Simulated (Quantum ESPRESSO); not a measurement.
# Monolayer SrPb2N2: surface electronic structure, part 4 of 10

Wanted: the bands by layer, the work function or ionisation potential, and valence spectra of monolayer SrPb2N2.

Quantum ESPRESSO 7.5; DFT, PBEsol, plane waves, ultrasoft GBRV pseudopotentials, scalar-relativistic (the session's first sound run).

So far, gap on the k-mesh (eV): step 2 (the crystal that the slab is cut from) 0.317.

## Step 6: Projected DOS and spectra

projwfc.x splits the states by atom and shell, which the spectra need, since each shell has its own cross section.

File projwfc.in:

```
&projwfc
  prefix = 'pes'
  outdir = './tmp'
  filpdos = 'pes'
  ngauss = 0
  degauss = 0.00882
  DeltaE = 0.05
  Emin = -26.99
  Emax = 15.01
/
```

Run with:

```
OMP_NUM_THREADS=1 mpirun -n 4 projwfc.x -in projwfc.in > projwfc.out
```

The program printed:

```text
[banner, memory and clock lines left out]
Program PROJWFC v.7.5 starts

          URL

     ./tmp/pes.save/

     IMPORTANT: XC functional enforced from input :
     Exchange-correlation= PBESOL
                           (   1   4  10   8   0   0   0)
     Any further DFT definition will be discarded
     Please, verify this is what you really want

     Check: negative core charge=   -0.000006

     negative rho (up, down):  9.853E-02 0.000E+00

     Gaussian broadening (read from input): ngauss,degauss=   0    0.008820

     Calling projwave ....
     one sub-group per band group will be used

     linear algebra parallelized on   4 procs

  Problem Sizes
  natomwfc =           39
  nx       =           20
  nbnd     =           32
  nkstot   =           19
  npwx     =         1627
  nkb      =           70

     Atomic states used for projection
     (read from pseudopotential files):

     state #   1: atom   1 (Pb ), wfc  1 (l=2 m= 1)
     state #   2: atom   1 (Pb ), wfc  1 (l=2 m= 2)
     state #   3: atom   1 (Pb ), wfc  1 (l=2 m= 3)
     state #   4: atom   1 (Pb ), wfc  1 (l=2 m= 4)
     state #   5: atom   1 (Pb ), wfc  1 (l=2 m= 5)
     state #   6: atom   1 (Pb ), wfc  2 (l=0 m= 1)
     state #   7: atom   1 (Pb ), wfc  3 (l=1 m= 1)
     state #   8: atom   1 (Pb ), wfc  3 (l=1 m= 2)
     state #   9: atom   1 (Pb ), wfc  3 (l=1 m= 3)
     state #  10: atom   2 (N  ), wfc  1 (l=0 m= 1)
     state #  11: atom   2 (N  ), wfc  2 (l=1 m= 1)
     state #  12: atom   2 (N  ), wfc  2 (l=1 m= 2)
     state #  13: atom   2 (N  ), wfc  2 (l=1 m= 3)
     state #  14: atom   3 (Sr ), wfc  1 (l=0 m= 1)
     state #  15: atom   3 (Sr ), wfc  2 (l=1 m= 1)
     state #  16: atom   3 (Sr ), wfc  2 (l=1 m= 2)
     state #  17: atom   3 (Sr ), wfc  2 (l=1 m= 3)
     state #  18: atom   3 (Sr ), wfc  3 (l=2 m= 1)
     state #  19: atom   3 (Sr ), wfc  3 (l=2 m= 2)
     state #  20: atom   3 (Sr ), wfc  3 (l=2 m= 3)
     state #  21: atom   3 (Sr ), wfc  3 (l=2 m= 4)
     state #  22: atom   3 (Sr ), wfc  3 (l=2 m= 5)
     state #  23: atom   3 (Sr ), wfc  4 (l=0 m= 1)
     state #  24: atom   3 (Sr ), wfc  5 (l=1 m= 1)
     state #  25: atom   3 (Sr ), wfc  5 (l=1 m= 2)
     state #  26: atom   3 (Sr ), wfc  5 (l=1 m= 3)
     state #  27: atom   4 (N  ), wfc  1 (l=0 m= 1)
     state #  28: atom   4 (N  ), wfc  2 (l=1 m= 1)
     state #  29: atom   4 (N  ), wfc  2 (l=1 m= 2)
     state #  30: atom   4 (N  ), wfc  2 (l=1 m= 3)
     state #  31: atom   5 (Pb ), wfc  1 (l=2 m= 1)
     state #  32: atom   5 (Pb ), wfc  1 (l=2 m= 2)
     state #  33: atom   5 (Pb ), wfc  1 (l=2 m= 3)
     state #  34: atom   5 (Pb ), wfc  1 (l=2 m= 4)
     state #  35: atom   5 (Pb ), wfc  1 (l=2 m= 5)
     state #  36: atom   5 (Pb ), wfc  2 (l=0 m= 1)
     state #  37: atom   5 (Pb ), wfc  3 (l=1 m= 1)
     state #  38: atom   5 (Pb ), wfc  3 (l=1 m= 2)
     state #  39: atom   5 (Pb ), wfc  3 (l=1 m= 3)

 k =   0.0000000000  0.0000000000  0.0000000000
==== e(   1) =   -31.25973 eV ====
     psi = 0.899*[#  14]+0.043*[#  18]+0.035*[#  23]+0.008*[#   7]+0.008*[#  37]
          +0.003*[#  11]+0.003*[#  28]
    |psi|^2 = 1.000
==== e(   2) =   -14.35058 eV ====
     psi = 0.657*[#  15]+0.133*[#  24]+0.072*[#  10]+0.072*[#  27]+0.019*[#   7]
          +0.019*[#  37]+0.012*[#   6]+0.012*[#  36]+0.001*[#  11]+0.001*[#  28]

    |psi|^2 = 1.000
==== e(   3) =   -14.02616 eV ====
     psi = 0.487*[#   1]+0.487*[#  31]+0.004*[#   6]+0.004*[#  36]+0.003*[#  10]
          +0.003*[#  18]+0.003*[#  27]+0.003*[#  11]+0.003*[#  28]+0.002*[#  23]

    |psi|^2 = 1.000
==== e(   4) =   -14.02599 eV ====
     psi = 0.489*[#   1]+0.489*[#  31]+0.006*[#  24]+0.003*[#  11]+0.003*[#  28]
          +0.002*[#   6]+0.002*[#  36]+0.002*[#  10]+0.002*[#  27]+0.001*[#  15]

    |psi|^2 = 1.000
==== e(   5) =   -14.02347 eV ====
     psi = 0.246*[#   4]+0.246*[#   5]+0.246*[#  34]+0.246*[#  35]+0.002*[#   2]
          +0.002*[#   3]+0.002*[#  32]+0.002*[#  33]+0.002*[#  12]+0.002*[#  13]
          +0.002*[#  29]+0.002*[#  30]+0.001*[#  16]+0.001*[#  17]
    |psi|^2 = 1.000
==== e(   6) =   -14.02347 eV ====
     psi = 0.246*[#   4]+0.246*[#   5]+0.246*[#  34]+0.246*[#  35]+0.002*[#   2]
          +0.002*[#   3]+0.002*[#  32]+0.002*[#  33]+0.002*[#  12]+0.002*[#  13]
          +0.002*[#  29]+0.002*[#  30]+0.001*[#  16]+0.001*[#  17]
    |psi|^2 = 1.000
==== e(   7) =   -14.02112 eV ====
     psi = 0.246*[#   4]+0.246*[#   5]+0.246*[#  34]+0.246*[#  35]+0.002*[#   2]
          +0.002*[#   3]+0.002*[#  32]+0.002*[#  33]+0.002*[#  12]+0.002*[#  13]
          +0.002*[#  29]+0.002*[#  30]
    |psi|^2 = 1.000
==== e(   8) =   -14.02112 eV ====
     psi = 0.246*[#   4]+0.246*[#   5]+0.246*[#  34]+0.246*[#  35]+0.002*[#   2]
          +0.002*[#   3]+0.002*[#  32]+0.002*[#  33]+0.002*[#  12]+0.002*[#  13]
          +0.002*[#  29]+0.002*[#  30]
    |psi|^2 = 1.000
==== e(   9) =   -13.82505 eV ====
     psi = 0.247*[#   2]+0.247*[#   3]+0.247*[#  32]+0.247*[#  33]+0.002*[#   4]
          +0.002*[#   5]+0.002*[#  34]+0.002*[#  35]+0.002*[#  16]+0.002*[#  17]

    |psi|^2 = 1.000
==== e(  10) =   -13.82505 eV ====
     psi = 0.247*[#   2]+0.247*[#   3]+0.247*[#  32]+0.247*[#  33]+0.002*[#   4]
          +0.002*[#   5]+0.002*[#  34]+0.002*[#  35]+0.002*[#  16]+0.002*[#  17]

    |psi|^2 = 1.000
==== e(  11) =   -13.82282 eV ====
     psi = 0.247*[#   2]+0.247*[#   3]+0.247*[#  32]+0.247*[#  33]+0.003*[#   4]
          +0.003*[#   5]+0.003*[#  34]+0.003*[#  35]
    |psi|^2 = 1.000
==== e(  12) =   -13.82282 eV ====
     psi = 0.247*[#   2]+0.247*[#   3]+0.247*[#  32]+0.247*[#  33]+0.003*[#   4]
          +0.003*[#   5]+0.003*[#  34]+0.003*[#  35]
    |psi|^2 = 1.000
==== e(  13) =   -12.92743 eV ====
     psi = 0.483*[#  16]+0.483*[#  17]+0.012*[#  25]+0.012*[#  26]+0.001*[#  12]
          +0.001*[#  13]+0.001*[#  29]+0.001*[#  30]
    |psi|^2 = 1.000
==== e(  14) =   -12.92743 eV ====
     psi = 0.483*[#  16]+0.483*[#  17]+0.012*[#  25]+0.012*[#  26]+0.001*[#  12]
          +0.001*[#  13]+0.001*[#  29]+0.001*[#  30]
    |psi|^2 = 1.000
==== e(  15) =   -11.93370 eV ====
     psi = 0.252*[#  23]+0.241*[#  10]+0.241*[#  27]+0.083*[#   6]+0.083*[#  36]
          +0.019*[#   7]+0.019*[#  37]+0.017*[#  18]+0.016*[#  14]+0.009*[#   1]
          +0.009*[#  31]+0.005*[#  11]+0.005*[#  28]
    |psi|^2 = 0.999
==== e(  16) =   -10.72148 eV ====
     psi = 0.304*[#  15]+0.218*[#  24]+0.157*[#  10]+0.157*[#  27]+0.057*[#   6]
          +0.057*[#  36]+0.014*[#  11]+0.014*[#  28]+0.008*[#   1]+0.008*[#  31]
          +0.003*[#   7]+0.003*[#  37]
    |psi|^2 = 0.999
[...]
+0.055*[#   7]+0.055*[#  37]+0.052*[#  11]+0.052*[#  28]+0.015*[#  14]
[...]
+0.009*[#  36]+0.002*[#  10]+0.002*[#  27]
[...]
+0.002*[#  37]
[...]
+0.009*[#  29]+0.009*[#  30]
[...]
+0.009*[#  29]+0.009*[#  30]
[...]
k =   0.0000000000  0.0962250447  0.0000000000
[...]
+0.007*[#   7]+0.007*[#  37]+0.003*[#  11]+0.003*[#  28]
[...]
+0.001*[#  38]+0.001*[#  39]
[...]
+0.001*[#  28]+0.001*[#  29]+0.001*[#  30]
[...]
+0.001*[#  32]+0.001*[#  33]
[...]
+0.002*[#  29]+0.002*[#  30]+0.001*[#  16]+0.001*[#  17]
[...]
+0.002*[#  29]+0.002*[#  30]
[...]
+0.002*[#  36]+0.001*[#  16]+0.001*[#  17]
[...]
+0.001*[#  27]
[...]
+0.002*[#  10]+0.002*[#  27]+0.001*[#  23]
[...]
+0.003*[#   5]+0.003*[#  34]+0.003*[#  35]
[...]
+0.002*[#   4]+0.002*[#   5]+0.002*[#  34]+0.002*[#  35]
[...]
+0.002*[#  14]
[...]
+0.001*[#  13]+0.001*[#  29]+0.001*[#  30]
[...]
+0.002*[#   9]+0.002*[#  38]+0.002*[#  39]
[...]
+0.002*[#  31]+0.002*[#  16]+0.002*[#  17]
[...]
+0.001*[#   1]+0.001*[#  31]
[...]
+0.001*[#   9]+0.001*[#  38]+0.001*[#  39]
[...]
+0.001*[#  35]
[...]
+0.002*[#  20]+0.002*[#  16]+0.002*[#  17]+0.001*[#  23]
[...]
+0.002*[#  38]+0.002*[#  39]
[...]
+0.002*[#  29]+0.002*[#  30]
[...]
+0.002*[#  24]
[...]
+0.002*[#  25]+0.002*[#  26]+0.002*[#   6]+0.002*[#  36]
[...]
+0.011*[#  29]+0.011*[#  30]
[...]
k =   0.0000000000  0.1924500894  0.0000000000
[...]
+0.002*[#  23]
[...]
+0.003*[#  38]+0.003*[#  39]+0.002*[#  16]+0.002*[#  17]
[...]
+0.001*[#  26]+0.001*[#  37]
[...]
+0.001*[#  18]
[...]
+0.002*[#  15]+0.001*[#  10]+0.002*[#  24]+0.001*[#  27]
[...]
+0.002*[#  16]+0.002*[#  17]+0.002*[#  29]+0.002*[#  30]
[...]
+0.002*[#  35]
[...]
+0.001*[#  35]
[...]
+0.001*[#  32]+0.001*[#  33]+0.001*[#  34]+0.001*[#  35]
[...]
+0.001*[#  26]
[...]
+0.007*[#  37]+0.004*[#  10]+0.004*[#  27]+0.003*[#  14]
[...]
+0.002*[#  30]+0.001*[#   6]+0.001*[#  36]+0.001*[#  24]
[...]
+0.002*[#  22]
[...]
+0.002*[#  24]+0.001*[#   7]+0.001*[#  37]+0.001*[#  15]
[...]
k =   0.0000000000  0.2886751340  0.0000000000
[...]
+0.002*[#   1]+0.002*[#  31]+0.001*[#  25]+0.001*[#  26]
[...]
+0.001*[#   7]+0.001*[#  19]+0.001*[#  20]+0.001*[#  37]
[...]
k =   0.0000000000  0.3849001787  0.0000000000
[...]
k =   0.0000000000  0.4811252234  0.0000000000
[...]
k =   0.0000000000 -0.5773502681  0.0000000000
[...]
k =   0.0833333333  0.1443375670  0.0000000000
[...]
k =   0.0833333333  0.2405626117  0.0000000000
[...]
+0.001*[#  28]+0.001*[#  38]+0.001*[#  39]
[...]
+0.007*[#  32]+0.007*[#  33]+0.004*[#  15]+0.001*[# 
[... cut ...]
[...]
+0.006*[#  22]+0.002*[#  23]
[...]
+0.004*[#  20]+0.002*[#  18]+0.002*[#  23]+0.001*[#  14]
[...]
+0.001*[#   2]+0.001*[#   3]+0.001*[#  32]+0.001*[#  33]
[...]
+0.002*[#  10]+0.002*[#  27]+0.001*[#  18]
[...]
+0.002*[#  23]+0.002*[#  18]+0.001*[#  14]
[...]
+0.002*[#  26]+0.001*[#  10]+0.001*[#  27]
[...]
+0.003*[#  28]+0.002*[#  23]+0.001*[#  25]+0.001*[#  26]
[...]
+0.001*[#  16]+0.001*[#  17]
[...]
+0.003*[#  22]+0.003*[#  24]+0.002*[#  18]
[...]
+0.004*[#  27]+0.004*[#   6]+0.004*[#  36]+0.001*[#  14]
[...]
k =   0.1666666667  0.2886751340  0.0000000000
[...]
+0.001*[#  25]+0.001*[#  26]
[...]
+0.002*[#  15]
[...]
+0.001*[#  18]
[...]
+0.001*[#  29]+0.001*[#  30]
[...]
+0.005*[#  16]+0.005*[#  17]+0.001*[#  23]
[...]
+0.001*[#  14]
[...]
+0.001*[#  35]
[...]
+0.003*[#  17]
[...]
+0.004*[#  17]+0.001*[#  23]+0.001*[#  25]+0.001*[#  26]
[...]
+0.001*[#  35]
[...]
+0.001*[#  36]+0.001*[#   1]+0.001*[#  31]
[...]
+0.001*[#  32]+0.001*[#  33]+0.001*[#   7]+0.001*[#  37]
[...]
+0.001*[#  32]+0.001*[#  33]
[...]
+0.003*[#  14]
[...]
+0.003*[#  17]+0.002*[#  15]+0.002*[#  25]+0.002*[#  26]
[...]
+0.001*[#  25]+0.001*[#  26]
    |psi|^2 = 0.972
==== e(  26) =     5.37065 eV ====
     psi = 0.088*[#   7]+0.088*[#  37]+0.085*[#  12]+0.085*[#  13]+0.085*[#  29]
[...]
+0.001*[#  27]
    |psi|^2 = 0.960
==== e(  27) =     6.10781 eV ====
     psi = 0.108*[#   7]+0.108*[#  37]+0.075*[#   8]+0.075*[#   9]+0.075*[#  38]
[...]
+0.005*[#  22]+0.002*[#  24]+0.002*[#  25]+0.002*[#  26]
    |psi|^2 = 0.936
==== e(  28) =     6.14130 eV ====
     psi = 0.158*[#   7]+0.158*[#  37]+0.063*[#  10]+0.063*[#  27]+0.048*[#   8]
[...]
|psi|^2 = 0.911
==== e(  29) =     6.47605 eV ====
     psi = 0.242*[#  21]+0.242*[#  22]+0.055*[#  19]+0.055*[#  20]+0.047*[#   7]
[...]
|psi|^2 = 0.814
==== e(  30) =     6.62157 eV ====
     psi = 0.414*[#  18]+0.054*[#  21]+0.054*[#  22]+0.049*[#   8]+0.049*[#   9]
[...]
+0.011*[#  25]+0.011*[#  26]+0.004*[#  16]+0.004*[#  17]+0.004*[#   6]
          +0.004*[#  36]+0.002*[#  12]+0.002*[#  13]+0.002*[#  29]+0.002*[#  30]

    |psi|^2 = 0.932
==== e(  31) =     7.46595 eV ====
     psi = 0.036*[#  18]+0.007*[#  19]+0.007*[#  20]+0.007*[#   8]+0.007*[#   9]
          +0.007*[#  38]+0.007*[#  39]+0.004*[#  10]+0.004*[#  27]+0.004*[#   7]
          +0.004*[#  37]+0.003*[#  23]+0.002*[#  25]+0.002*[#  26]+0.002*[#  12]
          +0.002*[#  13]+0.002*[#  29]+0.002*[#  30]
    |psi|^2 = 0.108
==== e(  32) =     8.06999 eV ====
     psi = 0.129*[#  18]+0.124*[#   8]+0.124*[#   9]+0.124*[#  38]+0.124*[#  39]
          +0.026*[#  19]+0.026*[#  20]+0.013*[#  12]+0.013*[#  13]+0.013*[#  29]
          +0.013*[#  30]+0.011*[#  23]+0.009*[#  11]+0.009*[#  28]+0.006*[#  21]
          +0.006*[#  22]+0.005*[#   7]+0.005*[#  37]+0.004*[#   6]+0.004*[#  36]
          +0.003*[#  10]+0.003*[#  27]
    |psi|^2 = 0.796

 k =   0.1666666667  0.3849001787  0.0000000000
==== e(   1) =   -31.14520 eV ====
     psi = 0.841*[#  14]+0.046*[#  25]+0.046*[#  26]+0.033*[#  23]+0.012*[#  21]
          +0.012*[#  22]+0.001*[#   7]+0.001*[#  12]+0.001*[#  13]+0.001*[#  29]
          +0.001*[#  30]+0.001*[#  37]
    |psi|^2
```

It took 1.4 s on 4 MPI ranks of Arm Neoverse V1, shared host.

This step gave:

```yaml
zero_of_energy: valence-band maximum
gap_from_the_dos_mesh: 1.621 eV
share_of_occupied_states_in_no_projected_shell: 0.0019 of the occupied states in the window
```

The DOS has structure finer than the step of the table below, so its rows give means over 2 eV, whole bins alone (the curve runs from -18.3 to 5.52 eV). Peaks (eV: height): total -15.7: 48.7, -6.9: 12.7, -0.7: 7.04, 4.8: 7.25; N 2p -2.7: 2.34, -2.1: 2.29, -1.7: 3.54, -0.7: 3.77; Pb 6p -2.7: 1.56, -0.7: 1.63, 3.0: 1.83, 4.9: 2.36; Pb 6s -6.9: 7.16; N 2s -16.2: 1.02, -12.0: 1.90, -11.4: 1.69, -6.9: 1.61.

Table of DOS by E, zero at the valence-band maximum; means over each step; 7 of 10 lines; values in states/eV/cell:

```csv
E (eV),total,N 2p,Pb 6p,Pb 6s,N 2s,Sr 4d,Sr 5p
-16,12.4,0.0818,0.0608,0.0156,0.210,0.0818,0.0586
-14,0.769,0.00829,0.00856,0.0183,0.0588,0.00626,0.0288
-12,1.87,0.0227,0.141,0.0962,0.972,0.143,0.338
-10,1.5e-4,0,1.3e-5,0,9.4e-5,4.0e-6,2.5e-5
-8,0.444,0.0796,0.0169,0.259,0.0330,0.0375,0.0118
-6,1.56,0.240,0.0821,0.862,0.215,0.0779,0.0631
-4,0.217,0.107,0.0743,0.00939,0.00281,0.0173,8.4e-4
-2,3.59,2.21,0.880,0.0880,0.0314,0.208,0.0721
0,2.19,1.28,0.476,0.215,0.00376,0.136,0.0449
2,1.47,0.398,0.704,0.0620,0.119,0.0715,0.0340
4,3.13,0.503,1.08,0.112,0.123,0.773,0.0437
```

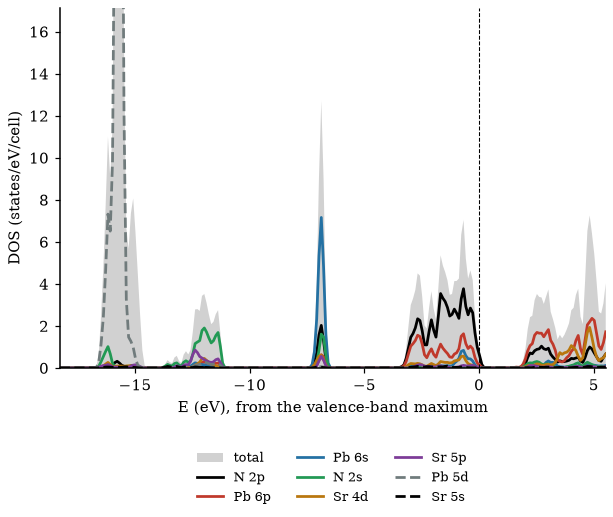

DOS, plotted against E. The peaks of deep states run off the scale.

Simulated valence spectra by photon energy, shown to 13 eV, since a deeper line would dwarf them at some energies; the 100 % can be that line's tail at the edge; this run's widths, added to any smearing of the DOS itself: Gaussian 0.35 eV, Lorentzian 0.05 eV plus 0.05 an eV of depth. Intensity against binding energy, zero at the valence-band maximum; values in % of the maximum within 13 eV:

```csv
binding energy (eV),21.2 eV,100 eV,1486.7 eV,2150 eV,5414.7 eV
-1,0.919,1.76,2.23,2.31,1.57
0,27.6,30.3,9.91,10.5,9.62
1,86.3,89.7,32.4,33.6,31.6
2,61.3,65.8,22.9,23.7,20.8
3,40.8,40.9,21.5,22.8,21.1
4,1.90,3.72,5.11,5.30,3.75
5,1.08,3.52,6.28,6.50,4.69
6,2.78,7.54,13.1,13.6,11.5
7,28.8,53.9,87.9,92.4,92.4
8,1.79,7.15,13.8,14.3,10.7
9,0.520,6.79,13.7,14.0,9.04
10,0.264,10.3,19.5,19.7,12.1
11,-,32.4,45.1,43.5,25.4
12,-,78.0,99.8,94.3,54.7
```

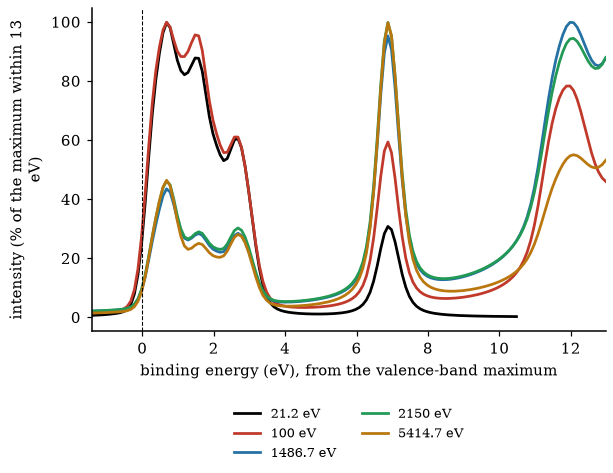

Intensity against binding energy.

Maxima picked by a test of local sharpness, so broad peaks and shoulders can be missing; peaks within 0.45 eV of a curve's cut are left out. Valence peaks, by row:

```csv
photon energy (eV),binding energy (eV),height (% of the maximum within 13 eV),main shell,its share (%)
21.2,6.904,30.92,N 2p,58.02
21.2,2.654,60.86,N 2p,74.17
21.2,1.554,88.17,N 2p,84.12
21.2,0.7045,100,N 2p,77.81
100,15.75,893.1,Pb 5d,97.59
100,11.95,78.46,N 2s,66.88
100,6.854,59.42,N 2s,46.14
100,2.654,61.44,N 2p,87.57
100,1.504,95.99,N 2p,92.33
100,0.7045,100,N 2p,92.73
1487,15.7,2120,Pb 5d,91.88
1487,12,100,Pb 5d,53.61
1487,6.904,95.37,Pb 6s,64.7
1487,2.704,28.41,Pb 6p,52.93
1487,1.604,28.34,Pb 6p,40.06
1487,0.7045,43.65,Pb 6p,37.07
2150,15.7,2222,Pb 5d,93.07
2150,12.05,94.53,Pb 5d,60.55
2150,6.904,100,Pb 6s,70.88
2150,2.704,30.24,Pb 6p,59.66
2150,1.604,28.95,Pb 6p,47.05
2150,0.7045,46.34,Pb 6p,41.9
5415,15.7,1369,Pb 5d,94.38
5415,12.1,55,Pb 5d,65.22
5415,6.904,100,Pb 6s,84.11
5415,2.704,28.08,Pb 6p,71.45
5415,1.604,25.06,Pb 6p,60.45
5415,0.7045,46.43,Pb 6p,46.51
```

The intensity has structure finer than the step of the table below, so its rows give means over 2 eV, whole bins alone (the curve runs from -18.3 to 1.42 eV). Peaks (eV: height): N K -6.9: 20.5, -0.8: 99.8; N K, E along x -6.9: 23.2, -1.4: 123; N K, E along y -6.9: 23.2, -1.4: 123; N K, E along z -2.5: 71.7, -0.4: 135.

Shapes are the site's partial DOS without matrix elements, which overweights lines from ligand s bands. Table of intensity by emission energy less the core level's binding energy, zero at the valence-band maximum; means over each step; values in % of the unpolarised maximum:

```csv
emission energy less the core level's binding energy (eV),N K,"N K, E along x","N K, E along y","N K, E along z"
-16,2.12,2.14,2.14,2.08
-14,0.846,0.835,0.835,0.868
-12,0.831,0.464,0.464,1.56
-10,0.427,0.410,0.410,0.459
-8,4.69,5.47,5.47,3.11
-6,6.78,7.51,7.51,5.32
-4,7.83,7.24,7.24,9.02
-2,73.8,80.7,80.7,60.2
0,46.1,37.0,37.0,64.4
```

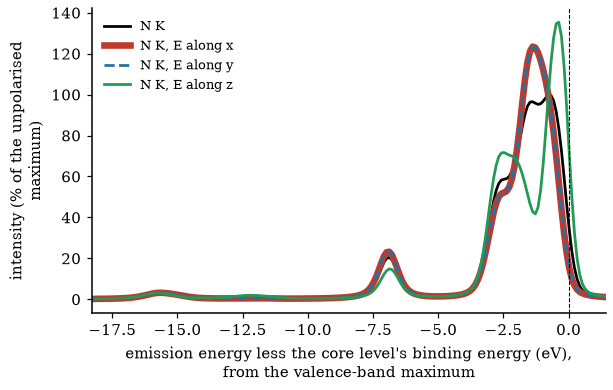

Intensity against emission energy less the core level's binding energy.

(Continued in part 5 of 10.)

[Logs are printed without paths, hosts, clocks, repeated set-up lines and the standing remarks that a program may print on its own settings, such as how far it seeks lower states.]

[Hosts, paths, dates, database ids (printed as entryN), source tags and the programs' standing remarks are cut or masked in the printed files.]

[Maps of the electrostatic potential energy from the unnamed code leave out the sawtooth potential of an applied field or a dipole correction, so their vacuum need not be flat; work functions include it.]
